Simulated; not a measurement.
**C2H4FO radical: one molecule under many settings**

Aim: run C2H4FO radical under a spread of inputs, and see what each costs and gives.

Method: the settings change from run to run; program: unnamed code, Gaussian basis.

**1. The relaxed structure**

The structure was relaxed beforehand with PBE0-D4 in a triple-zeta def2 set.

SMILES `[CH2]OCF`, 8 atoms, charge 0, spin multiplicity 2.

Atoms are counted from 1 here; the program's logs count them from 0.

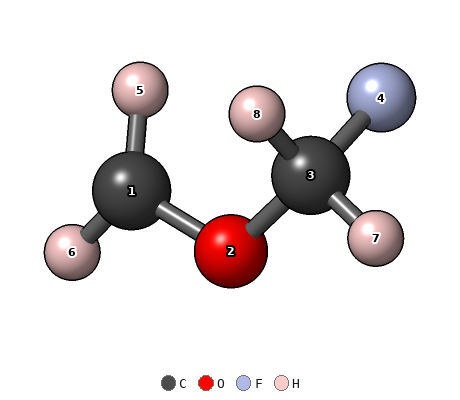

The structure; carbon dark grey, oxygen red, fluorine light blue, hydrogen pink; atoms are numbered from 1 in the order of the file.

**2. wPBEh/cc-pVTZ-DK**

This run has the search for lower states set to off.

Input file in.yaml:

```yaml
crystal:
  periodic: [false, false, false]
  atoms:
    - {symbol: C, position_ang: [-0.176555, 1.291544, -0.135420]}
    - {symbol: O, position_ang: [-0.747053, 0.111452, 0.216684]}
    - {symbol: C, position_ang: [0.105544, -0.971110, 0.259495]}
    - {symbol: F, position_ang: [0.482602, -1.342697, -1.008003]}
    - {symbol: H, position_ang: [0.728767, 1.271022, -0.729585]}
    - {symbol: H, position_ang: [-0.874696, 2.113408, -0.179848]}
    - {symbol: H, position_ang: [-0.447384, -1.796751, 0.707919]}
    - {symbol: H, position_ang: [1.020978, -0.734069, 0.813058]}
basis:
  gaussian: {orbitals: cc-pVTZ-DK}
magnetization: {spin_polarized: true, initial_magnetization: 1}
hamiltonian: {xc: {name: wPBEh}}
scf: {lower_state_search: off}
```

Started as:

```
> dft run in.yaml --threads 4 --pin off --events-out ev --progress --plain --max-ram 10444MiB
```

The log of the run:

```text
Functional definition: wPBEh
  name "wPBEh"
  cite "Heyd, Scuseria & Ernzerhof, J. Chem. Phys. 118, 8207 (2003) doi:10.1063/1.1564060"
  cite "Krukau, Vydrov, Izmaylov & Scuseria, J. Chem. Phys. 125, 224106 (2006) doi:10.1063/1.2404663"
  cite "Heyd & Scuseria, J. Chem. Phys. 120, 7274 (2004) doi:10.1063/1.1668634"
  cite "Ernzerhof & Perdew, J. Chem. Phys. 109, 3313 (1998) doi:10.1063/1.476928"
  cite "Perdew, Burke & Ernzerhof, Phys. Rev. Lett. 77, 3865 (1996) doi:10.1103/PhysRevLett.77.3865"
  parent pbe
  parameter a = 0.25
  parameter omega = 0.11/bohr
  exchange = wpbe_x - a*pbe_x_sr(omega) + a*exact_x_sr(omega)
  correlation = pbe_c
these checks for a lower state are left out or cut short: stability, starts, cluster_reference, orbital_swaps, neighbouring_geometries, increment
901 factors; their error is unknown
87 factors; integrals over basis functions are off by at most 3.5e-7 eV
mean field evaluation 1: about -6898.6104 eV, gradient 2.7e1 eV
mean field evaluation 2: about -6898.3449 eV, gradient 2.9e1 eV
mean field evaluation 4: about -6901.5023 eV, gradient 1.9e0 eV
mean field evaluation 8: about -6901.5183 eV, gradient 6.9e-2 eV
mean field evaluation 16: about -6901.5080 eV, gradient 3.1e-4 eV
mean field -6901.50801667 eV, -253.6257416023 hartree, gradient 6.9e-6 eV, S^2 0.754262; 0 other end points of the search recorded, 0 dependent functions left out
reference -6901.50804616 eV, -253.6257426863 hartree; 17, 16 occupied and 159, 160 virtual orbitals, 901 factors
Total energy: -6901.50804616 eV, -253.6257426863 hartree
Relativity: scalar
Checks for a lower state left out: stability, starts, cluster_reference, orbital_swaps, neighbouring_geometries, increment
```

Wall time 1.5 s (4 threads of Arm Neoverse V2, shared host).

⟨S²⟩ 0.754.

**3. B2PLYP/def2-mTZVP**

Set apart from the defaults: finite nuclei, high accuracy.

in.yaml, as its differences from that of step 2:

```diff
@@ -12,5 +12,6 @@
 basis:
-  gaussian: {orbitals: cc-pVTZ-DK}
+  gaussian: {orbitals: def2-mTZVP, nuclear_model: gaussian}
 magnetization: {spin_polarized: true, initial_magnetization: 1}
-hamiltonian: {xc: {name: wPBEh}}
-scf: {lower_state_search: off}
+hamiltonian: {xc: {name: B2PLYP}}
+accuracy: high
+output: {forces: true}
```

Launched as before.

The log of the run, cut to the lines that bear on the results:

```text
Functional definition: B2PLYP
  name "B2PLYP"
  cite "Grimme, J. Chem. Phys. 124, 034108 (2006) doi:10.1063/1.2148954"
  cite "Becke, Phys. Rev. A 38, 3098 (1988) doi:10.1103/PhysRevA.38.3098"
  cite "Lee, Yang & Parr, Phys. Rev. B 37, 785 (1988) doi:10.1103/PhysRevB.37.785"
[...]
1926 factors; integrals over basis functions are off by at most 3.8e-9 eV
[...]
mean field -6891.65848495 eV, -253.2637779882 hartree, gradient 3.2e-8 eV, S^2 0.755925; 0 other end points of the search recorded, 0 dependent functions left out
4 core orbitals not correlated: weight in the atoms' cores, before any rotation towards them, 1.000 or more for the frozen orbitals, at most 0.000 for the correlated occupied ones
reference -6891.65850847 eV, -253.2637788522 hartree; 13, 12 occupied and 76, 77 virtual orbitals, 1926 factors
second order -21.22949531 eV of doubles, -0.00000000 eV of singles
[...]
Total energy: -6897.39047220 eV, -253.4744246342 hartree
Atom 0 at    -0.176555     1.291544    -0.135420 Å, force     0.269592     0.614890    -0.105341 eV/Å
Atom 1 at    -0.747053     0.111452     0.216684 Å, force    -0.487790    -0.111181     0.101262 eV/Å
Atom 2 at     0.105544    -0.971110     0.259495 Å, force     0.119922    -0.301111     0.696529 eV/Å
Atom 3 at     0.482602    -1.342697    -1.008003 Å, force     0.181336    -0.184749    -0.565235 eV/Å
Atom 4 at     0.728767     1.271022    -0.729585 Å, force    -0.127040     0.018751     0.017923 eV/Å
Atom 5 at    -0.874696     2.113408    -0.179848 Å, force     0.074638    -0.097051    -0.035017 eV/Å
Atom 6 at    -0.447384    -1.796751     0.707919 Å, force     0.089982     0.106779    -0.051802 eV/Å
Atom 7 at     1.020978    -0.734069     0.813058 Å, force    -0.120640    -0.046329    -0.058320 eV/Å
Dipole moment:     0.098634     0.040285     0.214429 e Å
```

Wall time 11 s (4 threads of Arm Neoverse V2, shared host); peak memory 0.53 GiB.

Largest force 0.768 eV/Å, dipole 1.15 D, ⟨S²⟩ 0.756.

**4. HSE06/x2c-TZVPPall**

Options: multiplicity 4, atoms shaken by 0.08 Å, D3(BJ) with three-body dispersion, high accuracy.

Input file in.yaml:

```yaml
crystal:
  periodic: [false, false, false]
  atoms:
    - {symbol: C, position_ang: [-0.380465, 1.384948, -0.083325]}
    - {symbol: O, position_ang: [-0.733072, 0.199509, 0.234531]}
    - {symbol: C, position_ang: [-0.073435, -1.016400, 0.288179]}
    - {symbol: F, position_ang: [0.498023, -1.353329, -0.842553]}
    - {symbol: H, position_ang: [0.737900, 1.251682, -0.714606]}
    - {symbol: H, position_ang: [-0.778118, 2.117583, -0.213613]}
    - {symbol: H, position_ang: [-0.562157, -1.853671, 0.738549]}
    - {symbol: H, position_ang: [1.017361, -0.813644, 0.994542]}
basis:
  gaussian: {orbitals: x2c-TZVPPall}
magnetization: {spin_polarized: true, initial_magnetization: 3}
hamiltonian: {xc: {name: HSE06}, dispersion: d3bjatm}
accuracy: high
output: {forces: true}
```

The command is unchanged.

The log of the run:

```text
Functional definition: HSE06
  name "HSE06"
  cite "Heyd, Scuseria & Ernzerhof, J. Chem. Phys. 118, 8207 (2003) doi:10.1063/1.1564060"
  cite "Krukau, Vydrov, Izmaylov & Scuseria, J. Chem. Phys. 125, 224106 (2006) doi:10.1063/1.2404663"
  cite "Heyd & Scuseria, J. Chem. Phys. 120, 7274 (2004) doi:10.1063/1.1668634"
  cite "Ernzerhof & Perdew, J. Chem. Phys. 109, 3313 (1998) doi:10.1063/1.476928"
  cite "Perdew, Burke & Ernzerhof, Phys. Rev. Lett. 77, 3865 (1996) doi:10.1103/PhysRevLett.77.3865"
  parent pbe
  parameter a = 0.25
  parameter omega = 0.11/bohr
  # The whole range is PBE's own exchange, as in plane waves. The composition of these papers is wPBEh.
  exchange = pbe_x - a*pbe_x_sr(omega) + a*exact_x_sr(omega)
  correlation = pbe_c
3182 factors; integrals over basis functions are off by at most 3.9e-9 eV
86 factors; integrals over basis functions are off by at most 1.8e-9 eV
mean field evaluation 1: about -6881.9889 eV, gradient 3.7e1 eV
mean field evaluation 2: about -6851.4996 eV, gradient 7.7e1 eV
mean field evaluation 4: about -6887.6353 eV, gradient 1.8e1 eV
mean field evaluation 8: about -6889.9569 eV, gradient 1.2e0 eV
mean field evaluation 16: about -6890.0700 eV, gradient 2.5e-2 eV
mean field evaluation 32: about -6890.0700 eV, gradient 1.3e-7 eV
mean field -6890.06996244 eV, -253.2054008624 hartree, gradient 3.5e-8 eV, S^2 3.757772; 2 other end points of the search recorded, 0 dependent functions left out
the calculation of the forces begins
reference -6890.06996612 eV, -253.2054009976 hartree; 18, 15 occupied and 162, 165 virtual orbitals, 3182 factors
Total energy: -6890.12936348 eV, -253.2075838106 hartree
Relativity: scalar
Atom 0 at    -0.380465     1.384948    -0.083325 Å, force    16.119580   -12.625531    -1.094064 eV/Å
Atom 1 at    -0.733072     0.199509     0.234531 Å, force    -2.583230    -4.702695     2.660256 eV/Å
Atom 2 at    -0.073435    -1.016400     0.288179 Å, force    -5.343994     0.579012    -3.844482 eV/Å
Atom 3 at     0.498023    -1.353329    -0.842553 Å, force     1.012725     0.064786    -0.113460 eV/Å
Atom 4 at     0.737900     1.251682    -0.714606 Å, force    -2.960881     1.123626     1.927342 eV/Å
Atom 5 at    -0.778118     2.117583    -0.213613 Å, force    -9.802787    14.438504    -2.371066 eV/Å
Atom 6 at    -0.562157    -1.853671     0.738549 Å, force    -0.586509    -0.091151     0.814745 eV/Å
Atom 7 at     1.017361    -0.813644     0.994542 Å, force     4.145095     1.213449     2.020729 eV/Å
Dipole moment:    -0.493114     0.017784    -0.142920 e Å
```

Wall time 12 s (4 threads of Arm Neoverse V2, shared host); peak memory 1 GiB.

Largest force 20.505 eV/Å, dipole 2.47 D, ⟨S²⟩ 3.758.

**5. SPW92/def2-mTZVP**

This run has charge -1, multiplicity 1, atoms shaken by 0.03 Å, high accuracy.

Input file in.yaml:

```yaml
crystal:
  periodic: [false, false, false]
  atoms:
    - {symbol: C, position_ang: [-0.150952, 1.297423, -0.133656]}
    - {symbol: O, position_ang: [-0.746964, 0.148645, 0.176450]}
    - {symbol: C, position_ang: [0.155161, -0.956939, 0.257595]}
    - {symbol: F, position_ang: [0.495203, -1.341127, -0.933864]}
    - {symbol: H, position_ang: [0.710459, 1.277162, -0.725874]}
    - {symbol: H, position_ang: [-0.853957, 2.093580, -0.176541]}
    - {symbol: H, position_ang: [-0.485197, -1.800307, 0.715501]}
    - {symbol: H, position_ang: [1.011383, -0.712909, 0.852424]}
basis:
  gaussian: {orbitals: def2-mTZVP}
total_charge: -1
hamiltonian: {xc: {name: SPW92}}
accuracy: high
output: {forces: true}
```

Launched as before.

The log of the run, cut to the lines that bear on the results:

```text
Functional definition: SPW92
  name "SPW92"
  cite "Dirac, Proc. Camb. Phil. Soc. 26, 376 (1930) doi:10.1017/S0305004100016108"
  cite "Slater, Phys. Rev. 81, 385 (1951) doi:10.1103/PhysRev.81.385"
  cite "Perdew & Wang, Phys. Rev. B 45, 13244 (1992) doi:10.1103/PhysRevB.45.13244"
[...]
1935 factors; integrals over basis functions are off by at most 3.9e-9 eV
[...]
mean field -6850.50874167 eV, -251.7515528149 hartree, gradient 2.0e-8 eV, S^2 0.000000; 0 other end points of the search recorded, 0 dependent functions left out
[...]
reference -6850.50874474 eV, -251.7515529276 hartree; 17, 17 occupied and 76, 76 virtual orbitals, 1935 factors
Total energy: -6850.50874474 eV, -251.7515529276 hartree
Atom 0 at    -0.150952     1.297423    -0.133656 Å, force     1.168776     2.685561     1.270145 eV/Å
Atom 1 at    -0.746964     0.148645     0.176450 Å, force     0.027484    -5.503965     0.761465 eV/Å
Atom 2 at     0.155161    -0.956939     0.257595 Å, force    -5.590569     1.820184     2.797542 eV/Å
Atom 3 at     0.495203    -1.341127    -0.933864 Å, force     1.663626    -1.221900    -3.482297 eV/Å
Atom 4 at     0.710459     1.277162    -0.725874 Å, force     1.165725     0.011256    -1.665659 eV/Å
Atom 5 at    -0.853957     2.093580    -0.176541 Å, force    -0.527864     1.034227    -0.217215 eV/Å
Atom 6 at    -0.485197    -1.800307     0.715501 Å, force     0.562946     0.519375    -0.210817 eV/Å
Atom 7 at     1.011383    -0.712909     0.852424 Å, force     1.529876     0.655262     0.746837 eV/Å
Dipole moment:     0.023228    -0.915147    -0.151116 e Å
```

Run time: 1.6 s. Hardware: 4 threads of Arm Neoverse V2, shared host.

Largest force 6.511 eV/Å.

**6. SPW92/cc-pVDZ**

This run has atoms shaken by 0.15 Å, finite nuclei.

Input file in.yaml:

```yaml
crystal:
  periodic: [false, false, false]
  atoms:
    - {symbol: C, position_ang: [-0.140528, 1.001332, 0.007924]}
    - {symbol: O, position_ang: [-0.693432, 0.342732, 0.234935]}
    - {symbol: C, position_ang: [0.012709, -0.915529, 0.402517]}
    - {symbol: F, position_ang: [0.577501, -1.314524, -1.015822]}
    - {symbol: H, position_ang: [0.809926, 1.236815, -1.029854]}
    - {symbol: H, position_ang: [-0.771712, 2.174203, 0.201798]}
    - {symbol: H, position_ang: [-0.607742, -1.886272, 0.627488]}
    - {symbol: H, position_ang: [1.003091, -0.884518, 0.722241]}
basis:
  gaussian: {orbitals: cc-pVDZ, nuclear_model: gaussian}
magnetization: {spin_polarized: true, initial_magnetization: 1}
hamiltonian: {xc: {name: SPW92}}
output: {forces: true}
```

The command is unchanged.

The log of the run, cut to the lines that bear on the results:

```text
Functional definition: SPW92
  name "SPW92"
  cite "Dirac, Proc. Camb. Phil. Soc. 26, 376 (1930) doi:10.1017/S0305004100016108"
  cite "Slater, Phys. Rev. 81, 385 (1951) doi:10.1103/PhysRev.81.385"
  cite "Perdew & Wang, Phys. Rev. B 45, 13244 (1992) doi:10.1103/PhysRevB.45.13244"
[...]
863 factors; their error is unknown
[...]
mean field -6833.18229361 eV, -251.1148175930 hartree, gradient 1.4e-5 eV, S^2 0.751737; 1 other end points of the search recorded, 0 dependent functions left out
[...]
reference -6833.18231835 eV, -251.1148185021 hartree; 17, 16 occupied and 59, 60 virtual orbitals, 863 factors
Total energy: -6833.18231835 eV, -251.1148185021 hartree
Atom 0 at    -0.140528     1.001332     0.007924 Å, force    55.209323    75.193467   -24.414124 eV/Å
Atom 1 at    -0.693432     0.342732     0.234935 Å, force   -54.453213   -70.192406    22.210644 eV/Å
Atom 2 at     0.012709    -0.915529     0.402517 Å, force    -1.823019    -6.380515    -1.973257 eV/Å
Atom 3 at     0.577501    -1.314524    -1.015822 Å, force    -1.488144     1.005473     1.204209 eV/Å
Atom 4 at     0.809926     1.236815    -1.029854 Å, force    -1.998487    -0.974532     1.816690 eV/Å
Atom 5 at    -0.771712     2.174203     0.201798 Å, force     1.862731    -1.426901    -0.582536 eV/Å
Atom 6 at    -0.607742    -1.886272     0.627488 Å, force     0.466401     1.692388    -0.242943 eV/Å
Atom 7 at     1.003091    -0.884518     0.722241 Å, force     2.224408     1.083026     1.981315 eV/Å
Dipole moment:    -0.241549    -0.091987     0.416477 e Å
```

It took 0.55 s on 4 threads of Arm Neoverse V2, shared host.

Largest force 96.427 eV/Å, dipole 2.35 D, ⟨S²⟩ 0.752.

[end of part 1 of 2]
